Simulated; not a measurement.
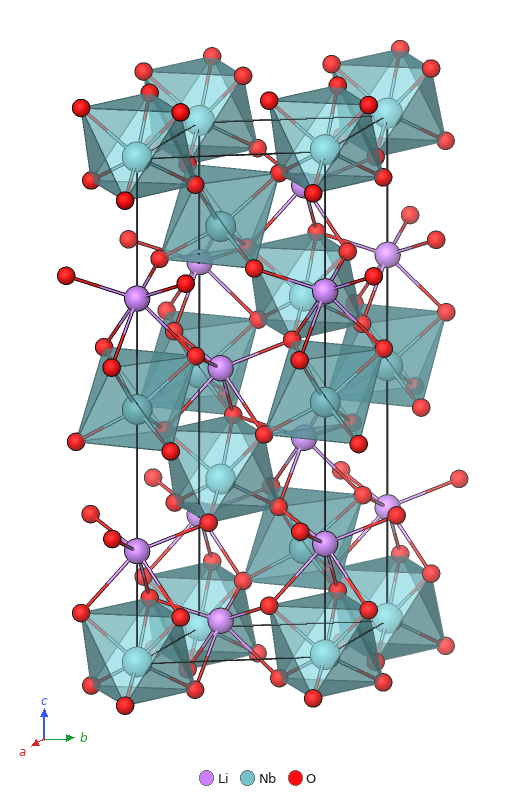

An orthographic polyhedral view of the structure, slightly off an axis. One conventional unit cell is outlined, and atoms on its boundary appear in each equivalent place. Some neighbours outside the box are added.

The composition is LiNbO3.

**What lies around O?**

Two Li and two Nb.

**What is the topology of the bonding, in broad terms?**

The bonds build a three-dimensional framework.

**What polyhedra appear, and what do they share?**

The polyhedra are NbO6 octahedra; they share corners.

Provenance: a structure as deposited in the Crystallography Open Database. The cell was then strained or its atoms displaced on purpose. The atoms were relaxed in a fixed cell with the program, DFT, PBE, plane-wave PAW, scalar-relativistic, frozen cores.

Cost: the run behind this (10 atoms in its input) took 12 s of wall time on 4 threads of Intel Xeon 6975P-C (Granite Rapids), with a peak memory of 0.59 GiB. The host was shared with other jobs. The program was a development build.
